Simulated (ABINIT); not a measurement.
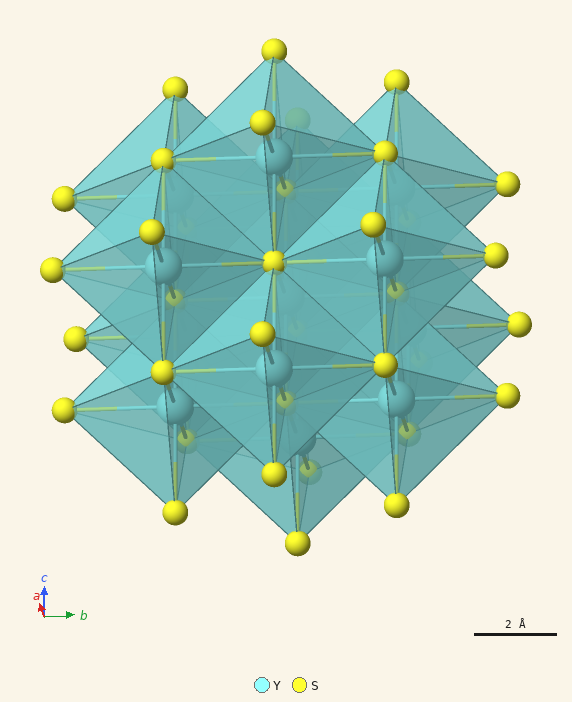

Figure 1. The structure as given in the input (polyhedral view of the cell 4 times as large as that of the calculation, set on its symmetry axes, seen at an oblique angle; polyhedra are completed across the faces of the cell). An atom can appear more than once, as a periodic image.

**Phonon calculation, with input and output: YS (part 1 of 2)**

- system: YS (Fm-3m, 2 atoms in the cell)
- method: Kohn-Sham DFT of a periodic cell, PBEsol, unnamed-code PAW PBE default generated set, frozen core, no spin polarisation (ABINIT 10.8.3)

The structure derives from an entry of the Crystallography Open Database.

### Input file
```
ndtset 2

pp_dirpath "./"
pseudos "Y.GGA_PBE-dft.xml, S.GGA_PBE-dft.xml"

acell 7.3323396406 7.3323396406 7.3323396406
rprim
     0.0000000000     0.7071067812     0.7071067812
     0.7071067812     0.0000000000     0.7071067812
     0.7071067812     0.7071067812     0.0000000000
ntypat 2
znucl 39 16
natom 2
typat 1 2
xred
            1/2            1/2            1/2
            0.0            0.0            0.0

ecut 12.0
pawecutdg 24.0
pawxcdev 0

ngkpt 4 4 4
nshiftk 4
shiftk
     0.5000000000     0.5000000000     0.5000000000
     0.5000000000     0.0000000000     0.0000000000
     0.0000000000     0.5000000000     0.0000000000
     0.0000000000     0.0000000000     0.5000000000

ixc -116133

nband 17
occopt 3
tsmear 0.05 eV

nstep 80

prteig 0
prtebands 0
prtwf 0
prtden 0
prtpot 0

kptopt1 1
tolvrs1 1.0e-11
prtwf1 1
tolwfr1 1.0e-14
nbdbuf1 4
nline1 6

rfphon2 1
rfatpol2 1 2
rfdir2 1 1 1
getwfk2 1
kptopt2 2
nqpt2 1
qpt2 0.0 0.0 0.0
tolvrs2 1.0e-8
```

### File mrgddb.in
```
merged_DDB
YS
2
runo_DS1_DDB
runo_DS2_DDB
```

### File anaddb.abi
```
ddb_filepath "merged_DDB"
output_file "anaddb.abo"
outdata_prefix "ana"
asr 1
chneut 0
dipdip 0
dieflag 0
enunit 0
eivec 1
nph1l 1
qph1l 0.0 0.0 0.0 1.0
```

Run on 1 thread of Arm Neoverse V1, 24 GiB of memory available, shared host.

Launch command:
```bash
abinit run.abi > log 2>&1
mrgddb < mrgddb.in > mrgddb.log 2>&1
anaddb anaddb.abi > anaddb.log 2>&1
```

### Log
```
.Version 10.8.3 of ABINIT
 DATASET    1 : space group Fm -3 m (#225); Bravais cF (face-center cubic)
================================================================================
 Values of the parameters that define the memory need for DATASET  1.
     intxc =       0    ionmov =       0      iscf =      17    lmnmax =      26
     lnmax =       8     mgfft =      24  mpssoang =       4    mqgrid =    3001
     natom =       2  nloc_mem =       2    nspden =       1   nspinor =       1
    nsppol =       1      nsym =      48    n1xccc =       1    ntypat =       2
    occopt =       3   xclevel =       2
       mpw =         556          nfft =       13824          nkpt =          10
 PAW method is used; the additional fine FFT grid is defined by:
   mgfftf=        36    nfftf =     46656
================================================================================
================================================================================

 DATASET    2 : space group Fm -3 m (#225); Bravais cF (face-center cubic)
================================================================================
 Values of the parameters that define the memory need for DATASET  2 (RF).
     intxc =       0      iscf =       7    lmnmax =      26     lnmax =       8
     mgfft =      24  mpssoang =       4    mqgrid =    3001     natom =       2
  nloc_mem =       2    nspden =       1   nspinor =       1    nsppol =       1
      nsym =      48    n1xccc =       1    ntypat =       2    occopt =       3
   xclevel =       2
      nfft =       13824          nkpt =         128
================================================================================
================================================================================

--------------------------------------------------------------------------------
------------- Echo of variables that govern the present computation ------------
--------------------------------------------------------------------------------
 -outvars: echo values of preprocessed input variables --------
            acell      7.3323396406E+00  7.3323396406E+00  7.3323396406E+00 Bohr
              amu      8.89058500E+01  3.20660000E+01
             ecut      1.20000000E+01 Hartree
           getwfk1          0
           getwfk2          1
             iscf1         17
             iscf2          7
              ixc     -116133
           jdtset        1    2
                       outvar_i_n : Printing only first  50 k-points.
           kptopt1          1
           kptopt2          2
         kptrlatt        4   -4    4     -4    4    4     -4   -4    4
          kptrlen      4.14779767E+01
            natom           2
            nband1         17
            nband2         17
           nbdbuf1          4
           nbdbuf2          2
           ndtset           2
            ngfft          24      24      24
          ngfftdg          36      36      36
             nkpt1         10
             nkpt2        128
            nline1          6
            nline2          4
             nqpt1          0
             nqpt2          1
            nstep          80
             nsym          48
           ntypat           2
                       prtocc : prtvol=0, do not print more k-points.
           occopt           3
        optdriver1          0
        optdriver2          1
        pawecutdg      2.40000000E+01 Hartree
         pawxcdev           0
           prtden           0
        prtebands           0
           prteig           0
            prtwf1          1
            prtwf2          0
           rfphon1          0
           rfphon2          1
            rprim      0.0000000000E+00  7.0710678120E-01  7.0710678120E-01
                       7.0710678120E-01  0.0000000000E+00  7.0710678120E-01
                       7.0710678120E-01  7.0710678120E-01  0.0000000000E+00
           shiftk      5.00000000E-01  5.00000000E-01  5.00000000E-01
          spgroup         225
           tolvrs1     1.00000000E-11
           tolvrs2     1.00000000E-08
           tolwfr1     1.00000000E-14
           tolwfr2     0.00000000E+00
           tsmear      1.83746611E-03 Hartree
            typat      1  2
           useylm           1
                       outvars : Printing only first  50 k-points.
           xangst      2.7436499982E+00  2.7436499982E+00  2.7436499982E+00
                       0.0000000000E+00  0.0000000000E+00  0.0000000000E+00
            xcart      5.1847470819E+00  5.1847470819E+00  5.1847470819E+00
                       0.0000000000E+00  0.0000000000E+00  0.0000000000E+00
             xred      5.0000000000E-01  5.0000000000E-01  5.0000000000E-01
                       0.0000000000E+00  0.0000000000E+00  0.0000000000E+00
            znucl       39.00000   16.00000

================================================================================

 chkinp: Checking input parameters for consistency, jdtset=   1.

 chkinp: Checking input parameters for consistency, jdtset=   2.

================================================================================
== DATASET  1 ==================================================================

--- !DatasetInfo
iteration_state: {dtset: 1, }
dimensions: {natom: 2, nkpt: 10, mband: 17, nsppol: 1, nspinor: 1, nspden: 1, mpw: 556, }
cutoff_energies: {ecut:  12.0, pawecutdg:  24.0, }
electrons: {nelect:   1.70000000E+01, charge:   0.00000000E+00, occopt:   3.00000000E+00, tsmear:   1.83746611E-03, }
meta: {optdriver: 0, ionmov: 0, optcell: 0, iscf: 17, paral_kgb: 0, }
...

 Real(R)+Recip(G) space primitive vectors, cartesian coordinates (Bohr,Bohr^-1):
 R(1)=  0.0000000  5.1847471  5.1847471  G(1)= -0.0964367  0.0964367  0.0964367
 R(2)=  5.1847471  0.0000000  5.1847471  G(2)=  0.0964367 -0.0964367  0.0964367
 R(3)=  5.1847471  5.1847471  0.0000000  G(3)=  0.0964367  0.0964367 -0.0964367
 Unit cell volume ucvol=  2.7874862E+02 bohr^3
 Angles (23,13,12)=  6.00000000E+01  6.00000000E+01  6.00000000E+01 degrees

 Coarse grid specifications (used for wave-functions):

 getcut: wavevector=  0.0000  0.0000  0.0000  ngfft=  24  24  24
         ecut(hartree)=     12.000   => boxcut(ratio)=   2.09900

 Fine grid specifications (used for densities):

 getcut: wavevector=  0.0000  0.0000  0.0000  ngfft=  36  36  36
         ecut(hartree)=     24.000   => boxcut(ratio)=   2.22633

 getcut : COMMENT -
  Note that boxcut > 2.2 ; recall that boxcut=Gcut(box)/Gcut(sphere) = 2
  is sufficient for exact treatment of convolution.
  Such a large boxcut is a waste : you could raise ecut
  e.g. ecut=   29.739223 Hartrees makes boxcut=2

--- Pseudopotential description ------------------------------------------------
- pspini: atom type   1  psp file is ./Y.GGA_PBE-dft.xml
 Pseudopotential format is: paw10
 basis_size (lnmax)=  8 (lmn_size= 26), orbitals=   0   0   0   1   1   2   2   3
 Spheres core radius: rc_sph= 2.63805767
 Shapefunction is NUMERIC type: directly read from atomic data file
 Radius for shape functions =  2.63805767
 Compensation charge density is not taken into account in XC energy/potential

- pspini: atom type   2  psp file is ./S.GGA_PBE-dft.xml
 Pseudopotential format is: paw10
 basis_size (lnmax)=  6 (lmn_size= 18), orbitals=   0   0   1   1   2   2
 Spheres core radius: rc_sph= 2.49065903
 Shapefunction is NUMERIC type: directly read from atomic data file
 Radius for shape functions =  2.49065903
 Compensation charge density is not taken into account in XC energy/potential

   7.94033132E+02                                ecore*ucvol(ha*bohr**3)
--------------------------------------------------------------------------------

================================================================================

--- !BeginCycle
iteration_state: {dtset: 1, }
solver: {iscf: 17, nstep: 80, nline: 6, wfoptalg: 10, }
tolerances: {tolwfr: 1.00E-14, tolvrs: 1.00E-11, }
...

     iter   Etot(hartree)      deltaE(h)  residm     nres2
 ETOT  1  -48.858904845324    -4.886E+01 4.348E-01 2.224E+00
 ETOT  2  -49.158246850992    -2.993E-01 2.387E-05 7.582E-01
 ETOT  3  -49.156081690178     2.165E-03 1.686E-05 2.062E-01
 ETOT  4  -49.155366197775     7.155E-04 2.252E-05 4.831E-03
 ETOT  5  -49.155358952259     7.246E-06 4.814E-07 2.829E-04
 ETOT  6  -49.155358445553     5.067E-07 3.994E-08 7.830E-06
 ETOT  7  -49.155358495894    -5.034E-08 8.770E-10 1.673E-05
 ETOT  8  -49.155358411879     8.402E-08 3.319E-09 2.874E-07
 ETOT  9  -49.155358412846    -9.672E-10 5.135E-11 2.510E-08
 ETOT 10  -49.155358412803     4.248E-11 2.605E-12 6.104E-10
 ETOT 11  -49.155358412807    -3.567E-12 2.434E-14 1.486E-11
 ETOT 12  -49.155358412807     7.105E-14 9.866E-15 6.500E-13

 At SCF step   12  max residual=  9.87E-15 < tolwfr=  1.00E-14 AND nres2   =  6.50E-13 < tolvrs=  1.00E-11 =>converged.

 Cartesian components of stress tensor (hartree/bohr^3)
  sigma(1 1)=  4.93056198E-05  sigma(3 2)=  0.00000000E+00
  sigma(2 2)=  4.93056198E-05  sigma(3 1)=  0.00000000E+00
  sigma(3 3)=  4.93056198E-05  sigma(2 1)=  0.00000000E+00

--- !ResultsGS
iteration_state: {dtset: 1, }
comment   : Summary of ground state results
lattice_vectors:
- [  0.0000000,   5.1847471,   5.1847471, ]
- [  5.1847471,   0.0000000,   5.1847471, ]
- [  5.1847471,   5.1847471,   0.0000000, ]
lattice_lengths: [   7.33234,    7.33234,    7.33234, ]
lattice_angles: [ 60.000,  60.000,  60.000, ] # degrees, (23, 13, 12)
lattice_volume:   2.7874862E+02
convergence: {deltae:  7.105E-14, res2:  6.500E-13, residm:  9.866E-15, diffor: null, }
etotal    :  -4.91553584E+01
entropy   :   0.00000000E+00
fermie    :   2.86117499E-01
cartesian_stress_tensor: # hartree/bohr^3
- [  4.93056198E-05,   0.00000000E+00,   0.00000000E+00, ]
- [  0.00000000E+00,   4.93056198E-05,   0.00000000E+00, ]
- [  0.00000000E+00,   0.00000000E+00,   4.93056198E-05, ]
pressure_GPa:  -1.4506E+00
xred      :
- [  5.0000E-01,   5.0000E-01,   5.0000E-01,  Y]
- [  0.0000E+00,   0.0000E+00,   0.0000E+00,  S]
cartesian_forces: # hartree/bohr
- [ -0.00000000E+00,  -0.00000000E+00,  -0.00000000E+00, ]
- [ -0.00000000E+00,  -0.00000000E+00,  -0.00000000E+00, ]
force_length_stats: {min:   0.00000000E+00, max:   0.00000000E+00, mean:   0.00000000E+00, }
...

 Integrated electronic density in atomic spheres:
 ------------------------------------------------
 Atom  Sphere_radius  Integrated_density
    1        2.63806          8.98941455
    2        2.49066          5.50675033

================================================================================

 ----iterations are completed or convergence reached----
```

Run time: the PBEsol phonon run behind this took 4 min on one thread of Arm Neoverse V1. The machine was shared, so the time is rough.
